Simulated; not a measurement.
# SiH4S (triplet): correlated methods under varied settings at distance Si1–H5 along a hydrogen transfer = 1.611 Å

Aim: run SiH4S (triplet) at one geometry under a spread of methods and options, and see what each costs and gives.

Program: an electronic-structure code, Gaussian basis. Level of theory: the settings change from run to run. These are calculated values, not measurements.

11 further runs of the same task are left out: 1 for a mislabelled method, 10 that didn't finish.

### Step 1. The geometry

The geometry derives from fragments relaxed apart (PBE0/def2-TZVP) and kept rigid, so it is no stationary point. A hydrogen atom is moved between rigid fragments.

6 atoms, charge 0, spin multiplicity 3.

Atoms are counted from 1 here; the program's logs count them from 0.

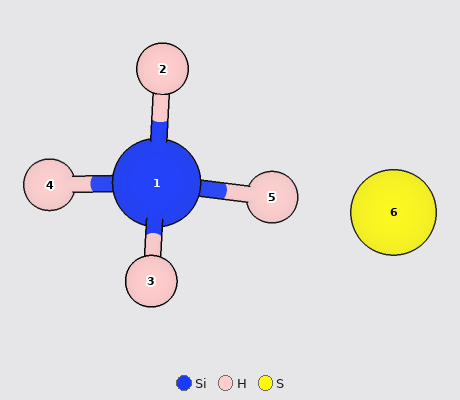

The structure; silicon blue, hydrogen pink, sulfur yellow; atoms are numbered from 1 in the order of the file.

### Step 2. BCCD(T) on UHF/6-31G

in.yaml reads:

```yaml
crystal:
  periodic: [false, false, false]
  atoms:
    - {symbol: Si, position_ang: [-1.654138, 0.000000, 0.000000]}
    - {symbol: H, position_ang: [-2.149010, 1.399708, 0.000000]}
    - {symbol: H, position_ang: [-2.149010, -0.699854, 1.212183]}
    - {symbol: H, position_ang: [-2.149010, -0.699854, -1.212182]}
    - {symbol: H, position_ang: [-0.043138, 0.000000, 0.000000]}
    - {symbol: S, position_ang: [1.652862, 0.000000, 0.000000]}
basis:
  gaussian: {orbitals: 6-31G}
magnetization: {spin_polarized: true, initial_magnetization: 2}
correlation: {method: bccd_t, electrons: outside_noble_gas}
scf: {lower_state_search: light}
```

On the command line:

```console
$ dft run in.yaml --threads 1 --pin off --events-out ev --progress --plain --max-ram 2393MiB
```

The log of the run (excerpt; [...] marks lines left out):

```text
Functional definition: HF
  name "HF"
  cite "Fock, Z. Phys. 61, 126 (1930) doi:10.1007/BF01340294"
  parent pbe
[...]
408 factors; integrals over basis functions are off by at most 2.0e-4 eV
[...]
mean field -18738.07887345 eV, -688.6116974731 hartree, gradient 3.0e-6 eV, S^2 2.021359; 10 other end points of the search recorded, 0 dependent functions left out
determinant -18738.07887345 eV, -688.6116974731 hartree, with singles and doubles -18741.25768409 eV, -688.7285166095 hartree
determinant -18736.90838461 eV, -688.5686828019 hartree, with singles and doubles -18739.95179721 eV, -688.6805261518 hartree
10 core orbitals not correlated: weight in the atoms' cores, before any rotation towards them, 1.000 or more for the frozen orbitals, at most 0.000 for the correlated occupied ones
reference -18738.07887345 eV, -688.6116974731 hartree; 8, 6 occupied and 16, 18 virtual orbitals, 408 factors
second order -2.34710776 eV of doubles, -0.00000000 eV of singles
cycle   1  -3.17662533 eV  change    2.2e-3 eV  update   3.4e-3
[...]
cycle   7  -3.17563693 eV  change   -5.1e-7 eV  update   7.6e-6
perturbative correction -0.04344591 eV, -0.0015966076 hartree
Total energy: -18741.29795629 eV, -688.7299965856 hartree
```

Run time: 1.6 s. Hardware: 1 thread of Arm Neoverse V2, shared host.

From the report: ⟨S²⟩ of the determinant 2.021 (pure triplet: 2.00); correlation -3.2191 eV; largest double amplitude 0.04.

### Step 3. MP2 on UHF/cc-pVDZ

Edit in.yaml of step 2 so:

```diff
@@ -10,5 +10,6 @@
 basis:
-  gaussian: {orbitals: 6-31G}
+  gaussian: {orbitals: cc-pVDZ}
 magnetization: {spin_polarized: true, initial_magnetization: 2}
-correlation: {method: bccd_t, electrons: outside_noble_gas}
-scf: {lower_state_search: light}
+correlation: {method: mp2, electrons: outside_noble_gas}
+scf: {lower_state_search: off}
+output: {forces: true}
```

Same command.

The log of the run (excerpt; [...] marks lines left out):

```text
Functional definition: HF
  name "HF"
  cite "Fock, Z. Phys. 61, 126 (1930) doi:10.1007/BF01340294"
  parent pbe
[...]
551 factors; integrals over basis functions are off by at most 1.0e-3 eV
[...]
mean field -18740.64218956 eV, -688.7058976029 hartree, gradient 2.8e-6 eV, S^2 2.024619; 0 other end points of the search recorded, 0 dependent functions left out
10 core orbitals not correlated: weight in the atoms' cores, before any rotation towards them, 1.000 or more for the frozen orbitals, at most 0.000 for the correlated occupied ones
reference -18740.64218956 eV, -688.7058976029 hartree; 8, 6 occupied and 38, 40 virtual orbitals, 551 factors
second order -5.81689422 eV of doubles, -0.00000000 eV of singles
[...]
Total energy: -18746.45908378 eV, -688.9196645224 hartree
Atom 0 at    -1.654138     0.000000     0.000000 Å, force     0.017618    -0.029337     0.000000 eV/Å
Atom 1 at    -2.149010     1.399708     0.000000 Å, force     0.084419     0.076675     0.000000 eV/Å
Atom 2 at    -2.149010    -0.699854     1.212183 Å, force     0.072324    -0.028070     0.058332 eV/Å
Atom 3 at    -2.149010    -0.699854    -1.212182 Å, force     0.072324    -0.028070    -0.058332 eV/Å
Atom 4 at    -0.043138     0.000000     0.000000 Å, force    -1.205639     0.001189    -0.000000 eV/Å
Atom 5 at     1.652862     0.000000     0.000000 Å, force     0.958954     0.007613     0.000000 eV/Å
Dipole moment:    -0.254592     0.000387     0.000000 e Å
Checks for a lower state left out: starts, cluster_reference, orbital_swaps, neighbouring_geometries, increment
```

Run time: 1.4 s. Hardware: 1 thread of Arm Neoverse V2, shared host.

From the report: ⟨S²⟩ of the determinant 2.025 (pure triplet: 2.00).

### Step 4. CASCI(10,8)/STO-3G

Edit in.yaml of step 3 so:

```diff
@@ -10,6 +10,5 @@
 basis:
-  gaussian: {orbitals: cc-pVDZ}
-magnetization: {spin_polarized: true, initial_magnetization: 2}
-correlation: {method: mp2, electrons: outside_noble_gas}
-scf: {lower_state_search: off}
-output: {forces: true}
+  gaussian: {orbitals: STO-3G}
+magnetization: {spin_polarized: false, initial_magnetization: 2}
+correlation: {active_space: {window: {electrons: 10, orbitals: 8}, fixed_orbitals: true}}
+accuracy: high
```

Launched as before.

The log of the run:

```text
Functional definition: HF
  name "HF"
  cite "Fock, Z. Phys. 61, 126 (1930) doi:10.1007/BF01340294"
  parent pbe
  exchange = exact_x
  correlation = 0
365 factors; integrals over basis functions are off by at most 1.7e-8 eV
mean field evaluation 1: about -18529.6393 eV, gradient 1.0e1 eV
mean field evaluation 2: about -18529.6615 eV, gradient 1.0e1 eV
mean field evaluation 4: about -18530.8684 eV, gradient 1.4e0 eV
mean field evaluation 8: about -18530.9179 eV, gradient 2.6e-3 eV
mean field evaluation 16: about -18530.9179 eV, gradient 7.2e-7 eV
mean field evaluation 32: about -18530.9179 eV, gradient 1.8e-6 eV
mean field evaluation 64: about -18530.3186 eV, gradient 4.6e-1 eV
mean field evaluation 96: about -18530.9179 eV, gradient 1.3e-4 eV
mean field -18530.91789294 eV, -680.9986718581 hartree, gradient 6.2e-8 eV, S^2 2.000000; 10 other end points of the search recorded, 0 dependent functions left out
reference -18530.91789294 eV, -680.9986718581 hartree; 18, 16 occupied and 4, 6 virtual orbitals, 365 factors
state -18531.45487730 eV, -681.0184056694 hartree
Total energy: -18531.45487730 eV, -681.0184056694 hartree
```

It took 0.51 s on 1 thread of Arm Neoverse V2, shared host.

From the report: 1,576 determinants; active occupations 2.00, 2.00, 1.99, 1.98, 1.00, 1.00, 0.02, 0.01.

### Step 5. CCSDT on ROHF/6-31G

Edit in.yaml of step 4 so:

```diff
@@ -10,5 +10,4 @@
 basis:
-  gaussian: {orbitals: STO-3G}
+  gaussian: {orbitals: 6-31G}
 magnetization: {spin_polarized: false, initial_magnetization: 2}
-correlation: {active_space: {window: {electrons: 10, orbitals: 8}, fixed_orbitals: true}}
-accuracy: high
+correlation: {method: ccsdt, electrons: outside_noble_gas, diis_vectors: 2}
```

The command is unchanged.

The log of the run (excerpt; [...] marks lines left out):

```text
Functional definition: HF
  name "HF"
  cite "Fock, Z. Phys. 61, 126 (1930) doi:10.1007/BF01340294"
  parent pbe
[...]
724 factors; integrals over basis functions are off by at most 1.2e-7 eV
[...]
mean field -18737.96371694 eV, -688.6074655495 hartree, gradient 3.0e-6 eV, S^2 2.000000; 9 other end points of the search recorded, 0 dependent functions left out
[...]
determinant -18737.96371694 eV, -688.6074655495 hartree, with singles and doubles -18741.25658769 eV, -688.7284763175 hartree
determinant -18736.87241112 eV, -688.5673608003 hartree, with singles and doubles -18739.95196171 eV, -688.6805321972 hartree
10 core orbitals not correlated: weight in the atoms' cores, before any rotation towards them, 1.000 or more for the frozen orbitals, at most 0.000 for the correlated occupied ones
reference -18737.96371694 eV, -688.6074655495 hartree; 8, 6 occupied and 16, 18 virtual orbitals, 724 factors
second order -2.39718742 eV of doubles, -0.05119359 eV of singles
cycle   1  -3.00539567 eV  change   -5.5e-1 eV  update   6.7e-2
[...]
cycle  18  -3.34804850 eV  change   -3.4e-7 eV  update   1.2e-6
Total energy: -18741.31176544 eV, -688.7305040626 hartree
```

Wall time 4.1 s (1 thread of Arm Neoverse V2, shared host).

From the report: correlation -3.3480 eV; T1 0.020; largest double amplitude 0.04.

### Step 6. The runs in one table

Where basis and cores are those of an earlier UCCSDT(Q)/cc-pVDZ run (-18747.9555 eV), and the state is the same kind, the miss against it is given.

| level | correlated | functions | energy (eV) | from UCCSDT(Q) (meV) | time |
| --- | --- | --- | --- | --- | --- |
| BCCD(T) on UHF/6-31G | outside noble gas | 34 | -18741.2980 |  | 1.6 s |
| MP2 on UHF/cc-pVDZ | outside noble gas | 56 | -18746.4591 | 1496.4 | 1.4 s |
| CASCI(10,8)/STO-3G |  | 22 | -18531.4549 |  | 0.51 s |
| CCSDT on ROHF/6-31G | outside noble gas | 34 | -18741.3118 |  | 4.1 s |

### Step 7. Summary of results

| quantity | value |
| --- | --- |
| runs | 4 |
| quickest | CASCI(10,8)/STO-3G, 0.51 s |
| slowest | CCSDT on ROHF/6-31G, 4.1 s |

**Reading.** Total energies in different bases, with other cores or another treatment of relativity can't be set against each other. CCSDT on ROHF/6-31G took 8 times as long as CASCI(10,8)/STO-3G; the jobs differ in more than the method.
